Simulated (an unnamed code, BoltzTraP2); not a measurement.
# Strain and the band edges of SrO

Wanted: volume and shear deformation potentials of SrO, with elastic constants from the same runs. The cell was relaxed beforehand at this level; its volume lies 6.2 % under that of the starting entry.

Program: the unnamed code. Level of theory: DFT LDA, scalar-relativistic, plane waves, PAW. Results are calculated unless marked as measured.

## (1) The structure

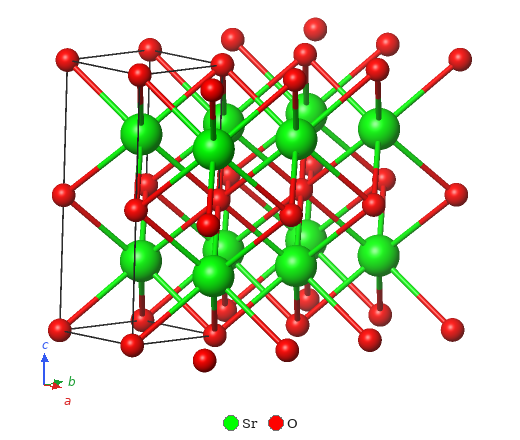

The starting structure, seen slightly off an axis (strontium green, oxygen red). 2×3×1 cells are drawn. Bonds to atoms that aren't drawn are left out. Some periodic images of atoms are drawn too.

## (2) Tighter thresholds

The runs that follow take small differences, which need a base closer to rest than an ordinary relaxation gives.

Contents of input.yaml:

```yaml
crystal:
  lattice:
    - [3.4778505174, 0.0, 0.0]
    - [-1.7389252587, 3.0119068987, 0.0]
    - [0.0, 0.0, 6.0863165411]
  atoms:
    - { symbol: Sr, position: [0.3333333333, 0.6666666667, 0.25] }
    - { symbol: Sr, position: [0.6666666667, 0.3333333333, 0.75] }
    - { symbol: O, position: [0.0, 0.0, 0.0] }
    - { symbol: O, position: [0.0, 0.0, 0.5] }
kpoints:
  mp_grid: { grid: [9, 9, 4] }
hamiltonian:
  xc: lda
scf:
  occupations: { method: fixed }
output:
  forces: true
  stress: true
  eigenvalues: true
relax:
  adjacent_minimum: "off"
  f_tol: 0.001
  max_steps: 60
  cell: { stress_tol: 0.01 }
```

On the command line:

```sh
> dft run input.yaml --threads 2 --pin off --max-ram 5120MiB --backend cpu --events-out ev --progress --plain --runs-dir out
```

Numbers of over 12 decimals in the logs are rounded to 6 here.

The program printed:

```text
Engine: dft, aarch64-unknown-linux-gnu
Pseudopotentials: kind: paw
Pseudopotential: Sr, paw, valence charge 10, recommended cutoff 420 eV (normal), Sr.paw
Pseudopotential: O, paw, valence charge 6, recommended cutoff 420 eV (normal), O.paw
Functional definition: SPW92
  exchange = slater_x
  correlation = pw_c
Crystal: 4 atoms, lattice volume = 63.754 Å³
Basis set: ecut = 420 eV, 1275 PW (Γ)
[...]
F+E_penalty+E_count = -8005.35407421 eV   max|allowed force component| = 3.701e-17 eV/Å   (the final SCF, on the basis selected at the relaxed cell)
  cell:  # Å, volume = 63.7443 Å³
    - [3.477675, 0.0, 0.0]
    - [-1.738838, 3.011755, 0.0]
    - [0.0, 0.0, 6.086011]
  atoms:
    - { symbol: Sr, position: [0.333333, 0.666667, 0.250000] }
    - { symbol: Sr, position: [0.666667, 0.333333, 0.750000] }
    - { symbol: O, position: [0, 0, 0.0] }
    - { symbol: O, position: [0, 0, 0.500000] }
[key lines of the parts left out:]
SCF converged after 5 iterations
Free energy (F): -8005.354074 eV
Fermi energy:    8.843914 eV
P = ⅓ Tr σ = -0.0000 GPa (-0.000 kbar)
```

Run time: 5.1 s. Hardware: 2 threads of Arm Neoverse V2, shared host; peak memory 0.33 GiB.

Little changed from the start: no atom moved by 0.005 Å and no cell edge by 0.1 %.

Numbers from this step:

```
free energy                         : -8005.3541 eV
pressure                            : -4.79e-5 GPa
energy per atom                     : -2001.3385 eV
volume per atom                     : 15.94 Å³
VBM k                               : 0, 0, 0
CBM k                               : 0, 0.4444, 0
gap on the ground-state mesh        : 2.970 eV
direct gap on the ground-state mesh : 3.222 eV
```

## (3) Curvature at the band edges

Central differences along 13 directions give the curvature at each extremum. Two step lengths are used, which the caption names.

Contents of input.yaml:

```yaml
crystal:
  lattice:
    - [3.4776753869, 0.0, 0.0]
    - [-1.7388376934, 3.0117552312, 0.0]
    - [0.0, 0.0, 6.0860107536]
  atoms:
    - { symbol: Sr, position: [0.3333333333, 0.6666666667, 0.25] }
    - { symbol: Sr, position: [0.6666666667, 0.3333333333, 0.75] }
    - { symbol: O, position: [0.0, 0.0, 0.0] }
    - { symbol: O, position: [0.0, 0.0, 0.5] }
kpoints:
  mp_grid: { grid: [9, 9, 4] }
hamiltonian:
  xc: lda
scf:
  occupations: { method: gaussian, width: 0.01 }
  n_extra_bands: 10
output:
  eigenvalues: true
  eigenstates:
    kpoints:
      - [0.0, -0.5, 0.0]
      - [0.004427914, -0.502213957, 0.0]
      - [0.0, -0.496165314, 0.0]
      - [0.0, -0.5, 0.00774895]
      - [0.003131008, -0.498853972, 0.0]
      - [0.003131008, -0.504277036, 0.0]
      - [0.003131008, -0.501565504, 0.005479335]
      - [0.003131008, -0.501565504, -0.005479335]
      [... 204 more points cut here ...]
checkpoint:
  read: start.run
  write: ck
  compress: false
  write_wavefunctions: false
  write_every: 100000
```

The program printed:

```text
[...]
Crystal: 4 atoms, lattice volume = 63.744 Å³
Basis set: ecut = 420 eV, 1275 PW (Γ)
Bands: 26, of which v1, the nominal top of the filled ones, is band 16 counted from 1 (15 counted from 0)
Symmetry: 24 space group operations
[...]
k-points: 36 of 324
[...]
--- Band table (eV; the first three rows and the last of 36) ---
  k-point 0: bands = [... 12 lower, 7.7114, 7.9541, 7.9541, 8.8439, 12.0826, 13.8613, 13.9395, 15.1220, ... 6 higher]
  k-point 1: bands = [... 12 lower, 7.7315, 7.9021, 7.9021, 8.2107, 12.6645, 13.8866, 14.2239, 15.4342, ... 6 higher]
  k-point 2: bands = [... 12 lower, 7.8001, 7.8001, 7.8001, 7.8001, 13.6443, 13.6443, 14.9640, 14.9640, ... 6 higher]
  k-point 35: bands = [... 12 lower, 7.6409, 7.6409, 8.2107, 8.2107, 13.9079, 13.9079, 15.7131, 15.7131, ... 6 higher]
[key lines of the parts left out:]
SCF converged after 7 iterations
Free energy (F): -8005.354074 eV
Fermi energy:    10.328898 eV
```

It took 8.3 s on 2 threads; peak memory 0.38 GiB.

This step gave:

```yaml
gap: 2.938 eV
least_direct_gap_at_the_extrema: 3.190 eV
```

Principal masses from central differences at 0.008 and 0.03 1/Å; none where several bands meet, where no mass tensor could be fitted or where the gap at the point is too small for a parabola. Band extrema:

| band | point | k1 | k2 | k3 | valleys in the zone | degeneracy | E - E_VBM (eV) | direct gap there (eV) | m1 (m_e) | m2 (m_e) | m3 (m_e) | DOS mass of one valley (m_e) | conductivity mass (m_e) | non-parabolicity (1/eV) |
| --- | --- | --- | --- | --- | --- | --- | --- | --- | --- | --- | --- | --- | --- | --- |
| conduction | M | 0 | -0.5 | 0 | 3 | 1 | 2.938 | 3.19 | 0.51 | 0.537 | 1.54 | 0.75 | 0.671 | - |
| conduction | Γ | 0 | 0 | 0 | 1 | 1 | 3.239 | 3.239 | 0.319 | 0.319 | 0.366 | 0.334 | 0.333 | - |
| valence | Γ | 0 | 0 | 0 | 1 | 1 | 0 | 3.239 | 0.328 | 1.99 | 1.99 | 1.09 | 0.74 | - |
| valence | M | 0 | -0.5 | 0 | 3 | 1 | -0.2522 | 3.19 | - | - | - | - | - | - |

The refined gap is 2.938 eV, 32 meV under the value on the ground-state mesh, which misses an extremum.

## (4) Strained cell: uniform, +0.5 %

Uniform scaling of the cell gives the volume potentials and the stiffness against it.

The cell differs from the one that the last finished run ended in (a 3.478 → 3.495 Å, b 3.478 → 3.495 Å, c 6.086 → 6.116 Å).

Contents of input.yaml:

```yaml
crystal:
  lattice:
    - [3.4950637638, 0.0, 0.0]
    - [-1.7475318819, 3.0268140073, 0.0]
    - [0.0, 0.0, 6.1164408074]
  atoms:
    - { symbol: Sr, position: [0.3333333333, 0.6666666667, 0.25] }
    - { symbol: Sr, position: [0.6666666667, 0.3333333333, 0.75] }
    - { symbol: O, position: [0.0, 0.0, 0.0] }
    - { symbol: O, position: [0.0, 0.0, 0.5] }
kpoints:
  mp_grid: { grid: [6, 6, 4] }
hamiltonian:
  xc: lda
scf:
  occupations: { method: gaussian, width: 0.01 }
  n_extra_bands: 7
output:
  forces: true
  stress: true
  eigenvalues: true
  eigenstates:
    kpoints:
      - [0.5, 0.5, 0.0]
      - [0.0, 0.5, 0.0]
      - [0.5, 0.0, 0.0]
      - [0.0, 0.0, 0.0]
      - [0.0, 0.0, 0.0]
  write_potential: true
  volumetric_format: npy
```

The program printed:

```text
[...]
Crystal: 4 atoms, lattice volume = 64.705 Å³
Basis set: ecut = 420 eV, 1287 PW (Γ)
Bands: 23, of which v1, the nominal top of the filled ones, is band 16 counted from 1 (15 counted from 0)
Symmetry: 24 space group operations
[...]
k-points: 21 of 144
[...]
k-point 0: bands = [... 12 lower, 7.5526, 7.7949, 7.7949, 8.6581, 11.8094, 13.6422, 13.7443, 14.9062, ... 3 higher]
  k-point 1: bands = [... 12 lower, 7.5727, 7.7434, 7.7434, 8.0311, 12.3917, 13.6615, 14.0183, 15.2117, ... 3 higher]
  k-point 2: bands = [... 12 lower, 7.6422, 7.6422, 7.6422, 7.6422, 13.3892, 13.3892, 14.7177, 14.7177, ... 3 higher]
  k-point 20: bands = [... 12 lower, 7.4738, 7.4738, 8.0124, 8.0124, 13.6815, 13.6815, 15.4798, 15.4798, ... 3 higher]
[key lines of the parts left out:]
SCF converged after 6 iterations
Free energy (F): -8005.349365 eV
Fermi energy:    10.127595 eV
P = ⅓ Tr σ = -1.4580 GPa (-14.580 kbar)
```

The job ended after 1.4 s (2 threads; peak memory 0.29 GiB).

A gap read on the k-mesh alone can miss the band edges.

From the run's Fermi level; bands 1 to 16 are filled. Levels at the listed points:

```csv
k1,k2,k3,band 14 (eV),band 15 (eV),band 16 (eV),band 17 (eV),band 18 (eV),band 19 (eV)
0.5,0.5,0,-2.822,-2.001,-1.72,1.47,4.298,4.591
0,0.5,0,-2.822,-2.001,-1.72,1.47,4.298,4.591
0.5,0,0,-2.822,-2.001,-1.72,1.47,4.298,4.591
0,0,0,-2.333,-2.333,-1.47,1.682,3.515,3.617
0,0,0,-2.333,-2.333,-1.47,1.682,3.515,3.617
```

The pressure is -1.46 GPa.

## (5) Strained cell: uniform, -0.5 %

The same strain reversed: the difference of the two runs gives the linear term.

The cell differs from the one that the last finished run ended in (a 3.495 → 3.460 Å, b 3.495 → 3.460 Å, c 6.116 → 6.056 Å).

input.yaml, as its differences from that of step 4:

```diff
@@ -2,5 +2,5 @@
   lattice:
-    - [3.4950637638, 0.0, 0.0]
-    - [-1.7475318819, 3.0268140073, 0.0]
-    - [0.0, 0.0, 6.1164408074]
+    - [3.46028701, 0.0, 0.0]
+    - [-1.730143505, 2.996696455, 0.0]
+    - [0.0, 0.0, 6.0555806999]
   atoms:
```

The program printed:

```text
[...]
Crystal: 4 atoms, lattice volume = 62.793 Å³
Basis set: ecut = 420 eV, 1239 PW (Γ)
Bands: 23, of which v1, the nominal top of the filled ones, is band 16 counted from 1 (15 counted from 0)
Symmetry: 24 space group operations
[...]
k-points: 21 of 144
[...]
k-point 0: bands = [... 12 lower, 7.8738, 8.1182, 8.1182, 9.0329, 12.3617, 14.0845, 14.1378, 15.3414, ... 3 higher]
  k-point 1: bands = [... 12 lower, 7.8932, 8.0641, 8.0641, 8.3940, 12.9430, 14.1154, 14.4330, 15.6604, ... 3 higher]
  k-point 2: bands = [... 12 lower, 7.9613, 7.9613, 7.9613, 7.9613, 13.9030, 13.9030, 15.2166, 15.2166, ... 3 higher]
  k-point 20: bands = [... 12 lower, 7.8121, 7.8121, 8.4141, 8.4141, 14.1386, 14.1386, 15.9502, 15.9502, ... 3 higher]
[key lines of the parts left out:]
SCF converged after 6 iterations
Free energy (F): -8005.349420 eV
Fermi energy:    10.501149 eV
P = ⅓ Tr σ = 1.5655 GPa (15.655 kbar)
```

Elapsed: 1.3 s, on 2 threads; peak memory 0.29 GiB; 2.5 s of CPU time.

From the run's Fermi level; bands 1 to 16 are filled. Levels at the listed points:

```
 k1   k2  k3  band 14 (eV)  band 15 (eV)  band 16 (eV)  band 17 (eV)  band 18 (eV)  band 19 (eV)
0.5  0.5   0        -2.821        -2.001        -1.721         1.468         4.421         4.688
  0  0.5   0        -2.821        -2.001        -1.721         1.468         4.421         4.688
0.5    0   0        -2.821        -2.001        -1.721         1.468         4.421         4.688
  0    0   0        -2.383        -2.383        -1.468         1.861         3.583         3.637
  0    0   0        -2.383        -2.383        -1.468         1.861         3.583         3.637
```

The pressure is 1.57 GPa.

The run ends at a pressure of 1.57 GPa.

## (6) Strained cell: along x, +0.5 %

A stretch along x gives the potentials and stresses for that axis.

The cell differs from the one that the last finished run ended in (a 3.460 → 3.495 Å, b 3.460 → 3.482 Å, c 6.056 → 6.086 Å).

input.yaml, as its differences from that of step 5:

```diff
@@ -2,5 +2,5 @@
   lattice:
-    - [3.46028701, 0.0, 0.0]
-    - [-1.730143505, 2.996696455, 0.0]
-    - [0.0, 0.0, 6.0555806999]
+    - [3.4950637638, 0.0, 0.0]
+    - [-1.7475318819, 3.0117552312, 0.0]
+    - [0.0, 0.0, 6.0860107536]
   atoms:
@@ -30 +30,5 @@
   volumetric_format: npy
+relax:
+  adjacent_minimum: "off"
+  f_tol: 0.002
+  max_steps: 30
```

The program printed:

```text
[...]
k-point 38: bands = [... 12 lower, 7.5142, 7.5142, 7.9721, 7.9721, 13.3327, 13.3327, 15.6735, 15.6735, ... 3 higher]
--- Relaxed structure (2 steps of the walk, 2 accepted, 0 SCFs on fresh bases) ---
  F+E_penalty+E_count = -8005.35309159 eV   max|allowed force component| = 2.627e-4 eV/Å
  atoms:
    - { symbol: Sr, position: [0.333459, 0.666918, 0.25] }
    - { symbol: Sr, position: [0.666541, 0.333082, 0.75] }
    - { symbol: O, position: [0, 0.0, 0] }
    - { symbol: O, position: [0, 0.0, 0.5] }
[key lines of the parts left out:]
SCF converged after 6 iterations
Free energy (F): -8005.353092 eV
Fermi energy:    10.255370 eV
P = ⅓ Tr σ = -0.4693 GPa (-4.693 kbar)
```

Wall time 3.7 s (2 threads); peak memory 0.33 GiB.

No atom moved by 0.005 Å in the relaxation.

From the run's Fermi level; bands 1 to 16 are filled. Levels at the listed points:

```
 k1   k2  k3  band 14 (eV)  band 15 (eV)  band 16 (eV)  band 17 (eV)  band 18 (eV)  band 19 (eV)
0.5  0.5   0        -2.829        -2.006        -1.715         1.463         4.334         4.628
  0  0.5   0        -2.824        -2.016        -1.715         1.469         4.343         4.606
0.5    0   0        -2.829        -2.006        -1.715         1.463         4.334         4.628
  0    0   0        -2.365        -2.353        -1.463         1.734         3.533         3.635
  0    0   0        -2.365        -2.353        -1.463         1.734         3.533         3.635
```

## (7) Strained cell: along x, -0.5 %

The same strain reversed: the difference of the two runs gives the linear term.

The cell differs from the one that the last finished run ended in (a 3.495 → 3.460 Å, b 3.482 → 3.473 Å, γ 120.1 → 119.9°).

input.yaml, as its differences from that of step 6:

```diff
@@ -2,4 +2,4 @@
   lattice:
-    - [3.4950637638, 0.0, 0.0]
-    - [-1.7475318819, 3.0117552312, 0.0]
+    - [3.46028701, 0.0, 0.0]
+    - [-1.730143505, 3.0117552312, 0.0]
     - [0.0, 0.0, 6.0860107536]
```

The program printed:

```text
[...]
Crystal: 4 atoms, lattice volume = 63.426 Å³
Basis set: ecut = 420 eV, 1267 PW (Γ)
Bands: 23, of which v1, the nominal top of the filled ones, is band 16 counted from 1 (15 counted from 0)
Symmetry: 8 space group operations
[...]
k-points: 39 of 144
[...]
k-point 38: bands = [... 12 lower, 7.6101, 7.6101, 8.0913, 8.0913, 13.4692, 13.4692, 15.8488, 15.8488, ... 3 higher]
--- Relaxed structure (2 steps of the walk, 2 accepted, 0 SCFs on fresh bases) ---
  F+E_penalty+E_count = -8005.35321288 eV   max|allowed force component| = 3.448e-4 eV/Å
  atoms:
    - { symbol: Sr, position: [0.333177, 0.666354, 0.25] }
    - { symbol: Sr, position: [0.666823, 0.333646, 0.75] }
    - { symbol: O, position: [0, 0, 0] }
    - { symbol: O, position: [0, 0, 0.5] }
[key lines of the parts left out:]
SCF converged after 6 iterations
Free energy (F): -8005.353213 eV
Fermi energy:    10.367885 eV
P = ⅓ Tr σ = 0.4807 GPa (4.807 kbar)
```

Run time: 3.7 s. Hardware: 2 threads; peak memory 0.33 GiB; 7 s of CPU time.

No atom moved by 0.005 Å in the relaxation.

From the run's Fermi level; bands 1 to 16 are filled. Levels at the listed points:

```csv
k1,k2,k3,band 14 (eV),band 15 (eV),band 16 (eV),band 17 (eV),band 18 (eV),band 19 (eV)
0.5,0.5,0,-2.813,-1.995,-1.724,1.477,4.386,4.653
0,0.5,0,-2.818,-1.985,-1.724,1.471,4.375,4.675
0.5,0,0,-2.813,-1.995,-1.724,1.477,4.386,4.653
0,0,0,-2.362,-2.348,-1.471,1.808,3.567,3.621
0,0,0,-2.362,-2.348,-1.471,1.808,3.567,3.621
```

## (8) Strained cell: along z, +0.5 %

A stretch along z gives the potentials and stresses for that axis.

The cell differs from the one that the last finished run ended in (a 3.460 → 3.478 Å, c 6.086 → 6.116 Å; other edges change by under 0.2 %).

input.yaml, as its differences from that of step 7:

```diff
@@ -2,5 +2,5 @@
   lattice:
-    - [3.46028701, 0.0, 0.0]
-    - [-1.730143505, 3.0117552312, 0.0]
-    - [0.0, 0.0, 6.0860107536]
+    - [3.4776753869, 0.0, 0.0]
+    - [-1.7388376934, 3.0117552312, 0.0]
+    - [0.0, 0.0, 6.1164408074]
   atoms:
@@ -30,5 +30 @@
   volumetric_format: npy
-relax:
-  adjacent_minimum: "off"
-  f_tol: 0.002
-  max_steps: 30
```

The program printed:

```text
[...]
Crystal: 4 atoms, lattice volume = 64.063 Å³
Basis set: ecut = 420 eV, 1287 PW (Γ)
Bands: 23, of which v1, the nominal top of the filled ones, is band 16 counted from 1 (15 counted from 0)
Symmetry: 24 space group operations
[...]
k-points: 21 of 144
[...]
k-point 0: bands = [... 12 lower, 7.6728, 7.9106, 7.9106, 8.7614, 11.9929, 13.7859, 13.8430, 15.0471, ... 3 higher]
  k-point 1: bands = [... 12 lower, 7.6929, 7.8600, 7.8600, 8.1356, 12.5723, 13.8032, 14.1289, 15.3537, ... 3 higher]
  k-point 2: bands = [... 12 lower, 7.7605, 7.7605, 7.7605, 7.7605, 13.5441, 13.5441, 14.8783, 14.8783, ... 3 higher]
  k-point 20: bands = [... 12 lower, 7.5759, 7.5759, 8.1400, 8.1400, 13.8385, 13.8385, 15.6581, 15.6581, ... 3 higher]
[key lines of the parts left out:]
SCF converged after 6 iterations
Free energy (F): -8005.352757 eV
Fermi energy:    10.239640 eV
P = ⅓ Tr σ = -0.5538 GPa (-5.538 kbar)
```

It took 1.3 s on 2 threads; peak memory 0.29 GiB; 2.5 s of CPU time.

From the run's Fermi level; bands 1 to 16 are filled. Levels at the listed points:

```
 k1   k2  k3  band 14 (eV)  band 15 (eV)  band 16 (eV)  band 17 (eV)  band 18 (eV)  band 19 (eV)
0.5  0.5   0        -2.811        -1.985         -1.73         1.478         4.341         4.629
  0  0.5   0        -2.811        -1.985         -1.73         1.478         4.341         4.629
0.5    0   0        -2.811        -1.985         -1.73         1.478         4.341         4.629
  0    0   0        -2.329        -2.329        -1.478         1.753         3.546         3.603
  0    0   0        -2.329        -2.329        -1.478         1.753         3.546         3.603
```

At this level the gap is 2.96 eV on the k-mesh of the self-consistent run, which can miss the band edges.

[end of part 1 of 2]

[Launcher and loader lines and one remark on files are left out of these logs.]

[Logs are printed without paths, hosts, clocks, repeated set-up lines and the standing remarks that a program may print on its own settings, such as how far it seeks lower states.]

[Hosts, paths, dates, database ids (printed as entryN), source tags and the programs' standing remarks are cut or masked in the printed files.]
